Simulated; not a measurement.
## ZnNi3C (Pm-3m): a soft mode frozen in

Which phase does ZnNi3C (Pm-3m) fall into along its unstable mode, and how much energy does it gain?

Calculated with an electronic-structure code; DFT PBEsol, scalar-relativistic, plane waves, PAW; PAW set soft_1.

## 1. Starting point

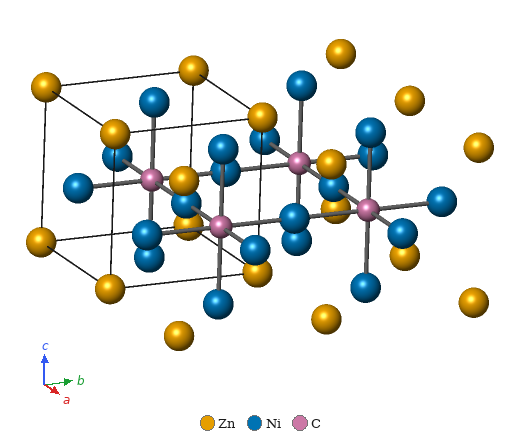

Start, viewed slightly off an axis; zinc orange, nickel blue, carbon pink. 2×2×1 cells are drawn. Some periodic images of atoms are drawn too.

## 2. The dispersion

The cell comes from relaxations at this level that are not shown. Stability and thermal properties need the whole zone. Linear response on a 2×2×2 q mesh gives force constants as far as a supercell of that size would.

Input file input.yaml:

```yaml
crystal:
  lattice:
    - [3.7198786686, 0.0, 0.0]
    - [0.0, 3.7198786686, 0.0]
    - [0.0, 0.0, 3.7198786686]
  atoms:
    - { symbol: Zn, position: [0.0, 0.0, 0.0] }
    - { symbol: Ni, position: [0.0, 0.5, 0.5] }
    - { symbol: Ni, position: [0.5, 0.5, 0.0] }
    - { symbol: Ni, position: [0.5, 0.0, 0.5] }
    - { symbol: C, position: [0.5, 0.5, 0.5] }
kpoints:
  mp_grid: { grid: [12, 12, 12] }
hamiltonian:
  xc: pbesol
  pseudopotentials: { kind: paw, paw: { folder: soft_1 }, xc_functional: pbe }
scf:
  occupations: { method: methfessel_paxton, width: 0.2 }
output:
  eigenvalues: true
phonons:
  method: dfpt
  qmesh: [2, 2, 2]
  temperatures: { t_max: 1000, t_step: 50 }
  qpath:
    path:
      - [[0.0, 0.0, 0.0], [0.0, 0.5, 0.0], [0.5, 0.5, 0.0], [0.0, 0.0, 0.0], [0.5, 0.5, 0.5], [0.0, 0.5, 0.0]]
      - [[0.5, 0.5, 0.5], [0.5, 0.5, 0.0]]
    npoints: 10
```

Run with:

```sh
$ dft run input.yaml --threads 4 --pin off --max-ram 10240MiB --backend cpu --events-out ev --progress --plain --runs-dir out
```

Numbers of over 12 decimals in the logs are rounded to 6 here.

Output:

```text
Engine: dft, x86_64-unknown-linux-gnu
Pseudopotentials: kind: paw
Pseudopotential: Zn, paw, valence charge 12, recommended cutoff 420 eV (normal), soft_1/Zn.paw
Pseudopotential: Ni, paw, valence charge 18, recommended cutoff 420 eV (normal), soft_1/Ni.paw
Pseudopotential: C, paw, valence charge 4, recommended cutoff 420 eV (normal), soft_1/C.paw
Functional definition: PBEsol
  exchange = pbesol_x
  correlation = pbesol_c
Crystal: 5 atoms, lattice volume = 51.474 Å³
Basis set: ecut = 420 eV, 1021 PW (Γ), exchange–correlation on 50×50×50 points (8 copies of the dense FFT grid, shifted against one another)
Bands: 42, of which v1, the nominal top of the filled ones, is band 35 counted from 1 (34 counted from 0)
Symmetry: 48 space group operations
k-points: 84 of 1728
Non-local potential: Zn, projectors of the file, l = 0: 2, l = 1: 2, l = 2: 3, l = 3: 1
Non-local potential: Ni, projectors of the file, l = 0: 3, l = 1: 2, l = 2: 3, l = 3: 1
Non-local potential: C, projectors of the file, l = 0: 2, l = 1: 2, l = 2: 1
PAW form: soft (Blöchl's): semilocal exchange-correlation on the pseudo side does not see the compensation charge
PAW frozen core: Zn, regenerated for the run's functional, and the local potential with it (the file was generated under x = pbe(κ = 0.804, μ = 0.219515), c = pbe(β = 0.066725))
PAW frozen core: Ni, regenerated for the run's functional, and the local potential with it (the file was generated under x = pbe(κ = 0.804, μ = 0.219515), c = pbe(β = 0.066725))
PAW frozen core: C, regenerated for the run's functional, and the local potential with it (the file was generated under x = pbe(κ = 0.804, μ = 0.219515), c = pbe(β = 0.066725))
PAW one-centre angular grid: Zn, 590 points (default); XC on 64 Gauss nodes
PAW one-centre angular grid: Ni, 590 points (default); XC on 64 Gauss nodes
PAW one-centre angular grid: C, 110 points (default); XC on 64 Gauss nodes
Initial density: superposition of atomic densities (chi_scale 0.1, normalization cell, long waves kept (reshape's long-wave potential 0.01 eV rms))
Initial wavefunctions: pseudopotential atomic-orbital guess
Functional: x = pbesol(κ = 0.804, μ = 0.123457), c = pbesol(β = 0.046)
SCF iter   1: F=—  HF=-20944.022438 eV  |F-HF|=—  |Δ(HF+E_count)|=         —  Δρ=7.30e-2  dr2=3.40e0  ethr=3.10e-3  ⟨swp⟩=5.6  Hψ=13306  notcnv=0
preconditioner: auto → Kerker (q_TF=auto, 2.872 Å⁻¹)  [metal: Δε(μ)=0.005 eV  Ē_g=8.734 eV  σ=0.200 eV  W_gap=0.02  n_scr=18 (ndim 8)  ℏωp=35.1 eV  f_vac=0.000  D(μ)=5.50/eV (n_scr^D=80)]
SCF iter   2: F=—  HF=-20943.393516 eV  |F-HF|=—  |Δ(HF+E_count)|=   6.29e-1  S|Δr|=    0.00e0  Δρ=3.47e-2  dr2=1.13e0  ethr=3.10e-3  ⟨swp⟩=2.3  Hψ=4631  notcnv=0  defer=141
SCF iter   3: F=—  HF=-20943.097962 eV  |F-HF|=—  |Δ(HF+E_count)|=   2.96e-1  S|Δr|=    0.00e0  Δρ=1.74e-2  dr2=3.22e-1  ethr=1.61e-3  ⟨swp⟩=2.0  Hψ=6297  notcnv=0  defer=142
SCF iter   4: F=—  HF=-20943.016328 eV  |F-HF|=—  |Δ(HF+E_count)|=   8.16e-2  S|Δr|=    0.00e0  Δρ=7.53e-3  dr2=2.48e-2  ethr=4.60e-4  ⟨swp⟩=2.0  Hψ=5601  notcnv=0  defer=142
SCF iter   5: F=—  HF=-20943.014019 eV  |F-HF|=—  |Δ(HF+E_count)|=   2.31e-3  S|Δr|=    0.00e0  Δρ=4.04e-3  dr2=4.59e-3  ethr=3.54e-5  ⟨swp⟩=2.0  Hψ=5172  notcnv=0  defer=142
SCF iter   6: F=—  HF=-20943.013004 eV  |F-HF|=—  |Δ(HF+E_count)|=   1.01e-3  S|Δr|=    0.00e0  Δρ=1.58e-3  dr2=6.14e-4  ethr=6.56e-6  ⟨swp⟩=2.0  Hψ=5249  notcnv=0  defer=142
SCF iter   7: F=—  HF=-20943.012774 eV  |F-HF|=—  |Δ(HF+E_count)|=   2.30e-4  S|Δr|=    0.00e0  Δρ=2.84e-4  dr2=2.57e-5  ethr=8.77e-7  ⟨swp⟩=2.0  Hψ=5256  notcnv=0  defer=142
SCF iter   8: F=—  HF=-20943.012764 eV  |F-HF|=—  |Δ(HF+E_count)|=   1.01e-5  S|Δr|=    0.00e0  Δρ=9.89e-5  dr2=4.36e-6  ethr=3.67e-8  ⟨swp⟩=2.2  Hψ=5102  notcnv=0  defer=142
SCF iter   9: F=—  HF=-20943.012777 eV  |F-HF|=—  |Δ(HF+E_count)|=   1.26e-5  S|Δr|=    0.00e0  Δρ=2.28e-5  dr2=1.82e-7  ethr=6.23e-9  ⟨swp⟩=2.7  Hψ=5537  notcnv=0  defer=142
SCF iter  10: F=—  HF=-20943.012777 eV  |F-HF|=—  |Δ(HF+E_count)|=   4.83e-8  S|Δr|=    0.00e0  Δρ=6.01e-6  dr2=8.06e-9  ethr=2.60e-10  ⟨swp⟩=2.1  Hψ=5503  notcnv=0  defer=142
[...]
SCF 1 converged in 14 iterations: F = -20943.012777 eV  dr2 = 2.96e-12
  greatest PAW one-centre occupation: 1.001 electrons in one spin orbital (limit 2), on the Ni atom at site 1 (counted from 0), in its partial waves of l = 1
Initial density: read from a saved state, or passed on in memory by an earlier SCF of this step, an earlier step, the calling program or the single point that the run made first
[...]
SCF iter   1: F=—  HF=-20943.012762 eV  |F-HF|=—  |Δ(HF+E_count)|=         —  Δρ=3.32e-6  dr2=4.61e-9  ethr=1.77e-6  ⟨swp⟩=2.3  Hψ=20390  notcnv=0
eigensolver tolerance schedule: the retry pair's looser diagonalisation over-reported the residual by 268885.85 of it (diagonalisation noise at an unbounded share of the residual, at the tolerance the schedule requests for it); recorded, not acted on — ethr = c·dr2/N_el stays at c = 1.0e-1
preconditioner: auto → Kerker (q_TF=auto, 2.872 Å⁻¹)  [metal: Δε(μ)=0.028 eV  Ē_g=8.879 eV  σ=0.200 eV  W_gap=0.12  n_scr=18 (ndim 8)  ℏωp=35.1 eV  f_vac=0.000  D(μ)=4.85/eV (n_scr^D=56)]
SCF iter   2: F=—  HF=-20943.012777 eV  |F-HF|=—  |Δ(HF+E_count)|=   1.47e-5  S|Δr|=    0.00e0  Δρ=2.57e-6  dr2=1.89e-9  ethr=6.59e-12  ⟨swp⟩=4.3  Hψ=11901  notcnv=0
SCF iter   3: F=—  HF=-20943.012777 eV  |F-HF|=—  |Δ(HF+E_count)|=  3.64e-10  S|Δr|=    0.00e0  Δρ=1.32e-6  dr2=5.66e-10  ethr=2.70e-12  ⟨swp⟩=2.0  Hψ=5245  notcnv=0
SCF iter   4: F=—  HF=-20943.012777 eV  |F-HF|=—  |Δ(HF+E_count)|=  8.73e-11  S|Δr|=    0.00e0  Δρ=6.70e-7  dr2=1.76e-10  ethr=1.00e-12  ⟨swp⟩=1.0  Hψ=3528  notcnv=0
SCF iter   5: F=—  HF=-20943.012777 eV  |F-HF|=—  |Δ(HF+E_count)|=  2.18e-11  S|Δr|=    0.00e0  Δρ=5.18e-7  dr2=1.11e-10  ethr=1.00e-12  ⟨swp⟩=1.0  Hψ=3528  notcnv=0
SCF iter   6: F=—  HF=-20943.012777 eV  |F-HF|=—  |Δ(HF+E_count)|=  1.09e-11  S|Δr|=    0.00e0  Δρ=3.48e-7  dr2=5.01e-11  ethr=1.00e-12  ⟨swp⟩=1.0  Hψ=3528  notcnv=0
SCF iter   7: F=—  HF=-20943.012777 eV  |F-HF|=—  |Δ(HF+E_count)|=  3.64e-12  S|Δr|=    0.00e0  Δρ=3.72e-7  dr2=5.68e-11  ethr=1.00e-12  ⟨swp⟩=1.0  Hψ=3528  notcnv=0
SCF iter   8: F=—  HF=-20943.012777 eV  |F-HF|=—  |Δ(HF+E_count)|=  3.64e-12  S|Δr|=    0.00e0  Δρ=2.34e-7  dr2=2.17e-11  ethr=1.00e-12  ⟨swp⟩=1.0  Hψ=3528  notcnv=0
SCF iter   9: F=—  HF=-20943.012777 eV  |F-HF|=—  |Δ(HF+E_count)|=  3.64e-12  S|Δr|=    0.00e0  Δρ=1.60e-7  dr2=1.07e-11  ethr=1.00e-12  ⟨swp⟩=1.0  Hψ=3528  notcnv=0
SCF iter  10: F=-20943.012777 eV  HF=-20943.012777 eV  |F-HF|=7.28e-12  |Δ(HF+E_count)|=  7.28e-12  S|Δr|=    0.00e0  Δρ=6.17e-8  dr2=1.50e-12  ethr=1.00e-12  ⟨swp⟩=2.1  Hψ=6057  notcnv=0
SCF 2 converged in 10 iterations: F = -20943.012777 eV  dr2 = 1.50e-12
  greatest PAW one-centre occupation: 1.001 electrons in one spin orbital (limit 2), on the Ni atom at site 3 (counted from 0), in its partial waves of l = 1
phonons: the bands overlap, so this run is a metal and interpolates without the dipole-dipole term. If the crystal is really an insulator or semiconductor, its LO-TO splitting is missing
NSCF: frozen V_eff on 84 k-points
NSCF: frozen V_eff on 343 k-points
DFPT response loops at q = (0, 0, 0) (fractional): preconditioner auto → Kerker (q_TF=auto, 2.872 Å⁻¹) (partly filled bands, converged f_vac=0.000); β = 1.00, the filter's whole step (`scf.mixing.beta` (0.50) is not read by the response loops under this deck's `scf.mixing.preconditioner`; to damp them name `kerker` or `kerker_dos`, under which they read `scf.mixing.beta`, and type it under 1.00, their step now; both keys bind the ground state too); Broyden in place of MSR1
NSCF: frozen V_eff on 686 k-points
DFPT response loops at q = (0, 0, -0.5) (fractional): mixed as the last ones told, above
NSCF: frozen V_eff on 686 k-points
DFPT response loops at q = (0, -0.5, -0.5) (fractional): mixed as the last ones told, above
NSCF: frozen V_eff on 686 k-points
DFPT response loops at q = (-0.5, -0.5, -0.5) (fractional): mixed as the last ones told, above
SCF converged after 14 iterations
Stability not checked: this state was not tested for a lower state beside it, because cold or Methfessel-Paxton smearing, or corrected tetrahedra, fill the levels in a way that the test cannot read (fill_not_monotonic; see scf.lower_state_search)
Free energy (F): -20943.012777 eV
Harris-Foulkes:  -20943.012777 eV  (|F-HF|=7.28e-12)
Internal energy: -20943.003201 eV  (E = F + TS)
E sigma→0 (E₀):  -20943.010383 eV
Entropy (-TS):   -0.009576 eV (-1.915 meV/atom)
Fermi energy:    16.026073 eV
--- Per-component energies (eV) ---
  E_band       = -836.358285
  E_kinetic    = 1260.341814
  E_local      = -10807.622893  (includes V_loc(G=0)·N_el)
  E_nonlocal   = 496.552906
  E_hartree    = 5489.435720
  E_xc         = -463.585966
  E_vxc        = -548.771374  (∫ρ·V_xc dr)
  E_paw        = -6820.839172  (= ΣΔE_a)
  E_vpaw       = -2215.732656  (= ΣTr[D̂ρ^β])
  E_aug_tail   = 0.002468  (compensation charges beyond the density's cutoff)
  E_ewald      = -10098.698403
  E_core_change = 1.410324  (= ΣΔE_core)
  E_smearing   = -0.009576  (= −TS)
  E_closure    = -0.000000  (closes the sum)
  Σ components = -20943.012777   (vs F -20943.012777, Δ=0.00e0)
--- Band table (eV; the first three rows and the last of 84) ---
  k-point 0: bands = [... 31 lower, 14.7342, 15.2465, 15.2465, 15.2465, 15.5580, 18.9392, 20.6657, 20.6657, ... 3 higher]
  k-point 1: bands = [... 31 lower, 14.7248, 15.2465, 15.2965, 15.2965, 15.5319, 18.9514, 20.3888, 20.7230, ... 3 higher]
  k-point 2: bands = [... 31 lower, 14.6990, 15.2467, 15.4506, 15.4506, 15.4548, 18.9961, 20.0049, 20.8723, ... 3 higher]
  k-point 83: bands = [... 31 lower, 14.9814, 14.9814, 15.3194, 15.3194, 15.3194, 17.6194, 17.6194, 17.6194, ... 3 higher]
--- Phonons (Γ-DFPT): 4 representative perturbations + reference (Σ response iterations 15) ---
  ASR residual: 2.352e-5 → 0.000e0 eV/Å²; symmetrization residual: 1.871e-6 eV/Å²
  ASR residual per site (eV/Å²): 2.06e-6 2.35e-5 2.35e-5 2.35e-5 3.16e-6
  Γ frequencies (cm⁻¹): 0.00 0.00 0.00 147.85 147.85 147.85 158.01 158.01 158.01 184.60 184.60 184.60 633.88 633.88 633.88
--- Phonons (arbitrary-q DFPT): 4 irreducible q on the 2×2×2 mesh ---
  q = [0.0000, 0.0000, 0.0000] (star 1, of the zone-centre solve; hermiticity 1.80e-7, symmetrization 1.68e-12): -0.00 0.00 0.00 147.85 147.85 147.85 158.01 158.01 158.01 184.60 184.60 184.60 633.88 633.88 633.88
  q = [0.0000, 0.0000, -0.5000] (star 3, 9 solved perturbations in 2646 linear systems a pass and spin channel, the states on 343 of 1728 k-point pairs; hermiticity 6.41e-8, symmetrization 8.80e-12): -48.38 -48.38 42.39 109.96 109.96 114.32 151.76 151.76 153.09 179.42 179.42 311.84 632.45 632.45 727.58
  q = [0.0000, -0.5000, -0.5000] (star 3, 9 solved perturbations in 2646 linear systems a pass and spin channel, the states on 343 of 1728 k-point pairs; hermiticity 1.97e-7, symmetrization 1.16e-11): 37.77 37.77 55.63 73.70 86.01 86.01 145.40 163.56 163.56 171.17 266.97 360.11 627.36 741.89 741.89
  q = [-0.5000, -0.5000, -0.5000] (star 1, 4 solved perturbations in 931 linear systems a pass and spin channel, the states on 343 of 1728 k-point pairs; hermiticity 1.09e-7, symmetrization 8.26e-12): 6.42 6.42 6.42 101.33 101.33 101.33 186.07 186.07 186.07 270.31 270.31 402.59 750.75 750.75 750.75
  sum rule: each row above includes the acoustic sum rule's correction from the zone centre's row sums; it moved no ω² by more than (0.33 cm⁻¹)²
  mesh force constants: q→R imaginary residual 2.88e-18; ASR residual 2.352e-5 → 0.000e0 eV/Å²; symmetrization residual 2.487e-14 eV/Å²
  interpolated dispersion: 62 rows × 15 modes
  density of states and harmonic sums: on the 18×18×18 q-mesh, interpolated from the force constants of a 2×2×2 supercell (no non-analytic term)
  largest difference from the sums on the solved wave vectors: F 1.14e-1 eV, S 1.87e-4 and C_V 7.32e-5 eV/K
  zero-point energy: 0.231725 eV/cell   skipped modes (ω ≤ 0): 71, of them read as no rigid motion or as one in doubt: 68 (2.747e-1 modes/cell left out, lowest -48.38 cm⁻¹)   left out of the sums: 1.83e-2 of the cell's modes: C_V's classical limit lies that fraction below 3 k_B per atom; for a crystal, a wire or a layer, F and S can be off by more, and a phonons.interpolated_qmesh denser along its periods is the remedy for the sampling
```

Elapsed: 6.4 min, on 4 threads of Intel Xeon Platinum 8375C at 2.90GHz (Ice Lake), shared host; peak memory 2.3 GiB; 24 min of CPU time.

This run has no spin polarisation, although Ni can carry a moment.

Numbers from this step:

```yaml
volume_per_atom: 10.29 Å³
gap_on_the_k_mesh: 0 eV
sum_rule_residual_before_enforcement: 2.35e-5 eV/Å²
lowest_frequency_on_the_path: -48.38 cm⁻¹
point_group: m-3m
highest_frequency_on_the_path_or_at_a_solved_wavevector: 750.8 cm⁻¹
highest_optical_mode_at_the_zone_centre_no_lo_to_term: 633.9 cm⁻¹
lowest_optical_zone_centre_mode: 147.8 cm⁻¹
lowest_mode_on_the_q_mesh_acoustic_modes_at_gamma_apart: -48.38 cm⁻¹
```

Frequencies (cm⁻¹) solved at each irreducible wavevector; negative means imaginary. Frequencies by wavevector, by row:

```
q in reciprocal lattice units  star  mode 1  mode 2  mode 3  mode 4  mode 13  mode 14  mode 15
                        0 0 0     1       0       0       0   147.8    633.9    633.9    633.9
                     0 0 -0.5     3   -48.4   -48.4    42.4     110    632.5    632.5    727.6
                  0 -0.5 -0.5     3    37.8    37.8    55.6    73.7    627.4    741.9    741.9
               -0.5 -0.5 -0.5     1     6.4     6.4     6.4   101.3    750.8    750.8    750.8
```

Interpolated from a 2×2×2 q mesh, rough between the solved points. The phonon branches at the labelled points (cm⁻¹):

```
    point  branch 1  branch 2  branch 3  branch 4  branch 12  branch 13  branch 14  branch 15
        Γ         0         0         0       148        185        634        634        634
        X       -48       -48        42       110        312        632        632        728
        M        38        38        56        74        360        627        742        742
        Γ         0         0         0       148        185        634        634        634
        R         6         6         6       101        403        751        751        751
        X       -48       -48        42       110        312        632        632        728
jump to R         6         6         6       101        403        751        751        751
        M        38        38        56        74        360        627        742        742
```

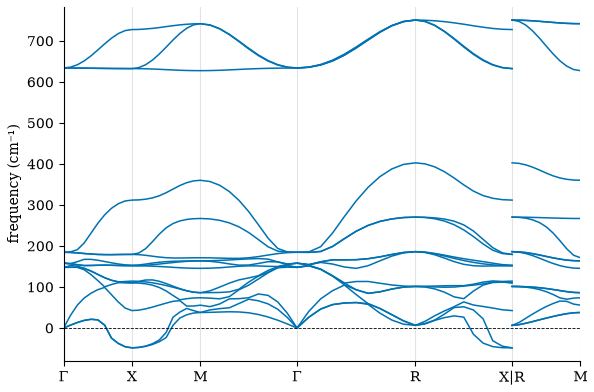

Phonon branches along the path.

Symmetry leaves 4 wavevectors to solve. The lowest mode among them, the acoustic zeros apart, lies at q = (0, 0, -0.5) and is imaginary, 48.4i cm⁻¹, so the energy falls along it.

## 3. The mode frozen in, largest atomic shift 0 Å

The mode followed lies at q = (0, 0, -0.5) with frequency 48.4i cm⁻¹ and is 2-fold degenerate, the softest among the wavevectors solved. At small amplitude the distorted cell has space group no. 51 by a symmetry search on the positions. The undistorted cell that holds it gives the zero of energy on the same k mesh.

System of this step: ZnNi3C. The structure is cubic, space group Pm-3m (No. 221). Conventional cell: a = 3.720 Å, b = 3.720 Å, c = 3.720 Å, α = 90.00°, β = 90.00°, γ = 90.00°. Zn has 12 Ni at 2.63 Å nearest. Ni has 2 C at 1.86 Å and 8 Ni at 2.63 Å and 4 Zn at 2.63 Å nearest. Nearest to C lie 6 Ni at 1.86 Å. Farther neighbours are not listed.

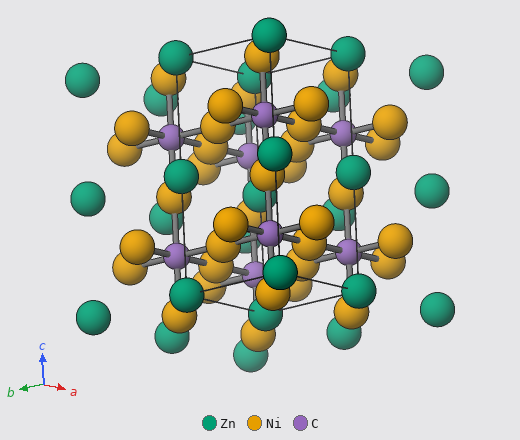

The cell of this step (zinc teal, nickel orange, carbon purple). 2×2×1 cells are drawn. Some periodic images of atoms are drawn too.

Input file input.yaml:

```yaml
crystal:
  lattice:
    - [3.7198786686, 0.0, 0.0]
    - [0.0, 3.7198786686, 0.0]
    - [0.0, 0.0, 7.4397573372]
  atoms:
    - { symbol: Zn, position: [0.0, 0.0, 0.0] }
    - { symbol: Zn, position: [0.0, 0.0, 0.5] }
    - { symbol: Ni, position: [0.0, 0.5, 0.25] }
    - { symbol: Ni, position: [0.0, 0.5, 0.75] }
    - { symbol: Ni, position: [0.5, 0.5, 0.0] }
    - { symbol: Ni, position: [0.5, 0.5, 0.5] }
    - { symbol: Ni, position: [0.5, 0.0, 0.25] }
    - { symbol: Ni, position: [0.5, 0.0, 0.75] }
    - { symbol: C, position: [0.5, 0.5, 0.25] }
    - { symbol: C, position: [0.5, 0.5, 0.75] }
kpoints:
  mp_grid: { grid: [10, 10, 6] }
hamiltonian:
  xc: pbesol
  pseudopotentials: { kind: paw, paw: { folder: soft_1 }, xc_functional: pbe }
scf:
  occupations: { method: methfessel_paxton, width: 0.2 }
output:
  forces: true
  stress: true
  eigenvalues: true
```

Output:

```text
[...]
Crystal: 10 atoms, lattice volume = 102.948 Å³
Basis set: ecut = 420 eV, 2041 PW (Γ), exchange–correlation on 50×50×100 points (8 copies of the dense FFT grid, shifted against one another)
Bands: 84, of which v1, the nominal top of the filled ones, is band 70 counted from 1 (69 counted from 0)
Symmetry: 32 space group operations
[...]
k-points: 84 of 600
[...]
k-point 0: bands = [... 66 lower, 15.2465, 15.2470, 15.2478, 15.5588, 16.2282, 16.2282, 18.9391, 19.2444, ... 10 higher]
  k-point 1: bands = [... 66 lower, 15.2478, 15.2965, 15.2965, 15.5327, 16.1506, 16.1506, 18.9513, 19.2223, ... 10 higher]
  k-point 2: bands = [... 66 lower, 15.2476, 15.4504, 15.4504, 15.4556, 15.9471, 15.9471, 18.9958, 19.1603, ... 10 higher]
  k-point 83: bands = [... 66 lower, 15.4682, 15.4682, 15.8043, 15.8043, 15.8043, 15.8043, 17.4676, 17.4676, ... 10 higher]
[key lines of the parts left out:]
SCF converged after 10 iterations
Free energy (F): -41886.027523 eV
Fermi energy:    16.024585 eV
P = ⅓ Tr σ = -0.0104 GPa (-0.104 kbar)
```

Wall time 10 s (4 threads); peak memory 0.88 GiB; 39 s of CPU time.

This step gave:

```yaml
pressure: -0.01039 GPa
energy_from_the_undistorted_cell: 0 meV/atom
```

The run ends at a pressure of -0.01 GPa.

## 4. The mode frozen in, largest atomic shift 0.08 Å

The atoms are moved along the unstable eigenvector, the largest shift by 0.08 Å, with the cell fixed.

input.yaml, the sections that differ from step 3:

```yaml
crystal:
  lattice:
    - [3.7198786686, 0.0, 0.0]
    - [0.0, 3.7198786686, 0.0]
    - [0.0, 0.0, 7.4397573372]
  atoms:
    - { symbol: Zn, position: [0.0071226404, 0.0, 0.0] }
    - { symbol: Zn, position: [-0.0071226404, 0.0, 0.5] }
    - { symbol: Ni, position: [0.0, 0.5, 0.25] }
    - { symbol: Ni, position: [0.0, 0.5, 0.75] }
    - { symbol: Ni, position: [0.5215060778, 0.5, 0.0] }
    - { symbol: Ni, position: [0.4784939222, 0.5, 0.5] }
    - { symbol: Ni, position: [0.5, 0.0, 0.25] }
    - { symbol: Ni, position: [0.5, 0.0, 0.75] }
    - { symbol: C, position: [0.5, 0.5, 0.25] }
    - { symbol: C, position: [0.5, 0.5, 0.75] }
# kpoints, hamiltonian, scf, output: as in step 3
```

Output:

```text
[...]
Crystal: 10 atoms, lattice volume = 102.948 Å³
Basis set: ecut = 420 eV, 2041 PW (Γ), exchange–correlation on 50×50×100 points (8 copies of the dense FFT grid, shifted against one another)
Bands: 84, of which v1, the nominal top of the filled ones, is band 70 counted from 1 (69 counted from 0)
Symmetry: 8 space group operations
[...]
k-points: 144 of 600
[...]
k-point 0: bands = [... 66 lower, 15.2459, 15.2480, 15.2495, 15.5547, 16.1827, 16.2197, 18.9253, 19.2204, ... 10 higher]
  k-point 1: bands = [... 66 lower, 15.2467, 15.2962, 15.3013, 15.5270, 16.1082, 16.1430, 18.9370, 19.1992, ... 10 higher]
  k-point 2: bands = [... 66 lower, 15.2466, 15.4450, 15.4491, 15.4532, 15.9163, 15.9416, 18.9799, 19.1392, ... 10 higher]
  k-point 143: bands = [... 66 lower, 15.4651, 15.4651, 15.8042, 15.8042, 15.8074, 15.8074, 17.4647, 17.4647, ... 10 higher]
[key lines of the parts left out:]
SCF converged after 11 iterations
Free energy (F): -41886.027537 eV
Fermi energy:    16.029264 eV
P = ⅓ Tr σ = 0.0110 GPa (0.110 kbar)
```

It took 20 s on 4 threads; peak memory 1.2 GiB.

This step gave:

| Quantity | Value |
| --- | --- |
| pressure | 0.01102 GPa |
| energy from the undistorted cell | -0.139 meV/atom |

The energy, extrapolated to zero smearing, is -0.14 meV/atom against the undistorted cell.

The run ends at a pressure of 0.01 GPa, with forces up to 0.043 eV/Å.

(Continued in part 2 of 2.)

[Logs are printed without paths, hosts, clocks, repeated set-up lines and the standing remarks that a program may print on its own settings, such as how far it seeks lower states.]

[Hosts, paths, dates, database ids (printed as entryN), source tags and the programs' standing remarks are cut or masked in the printed files.]
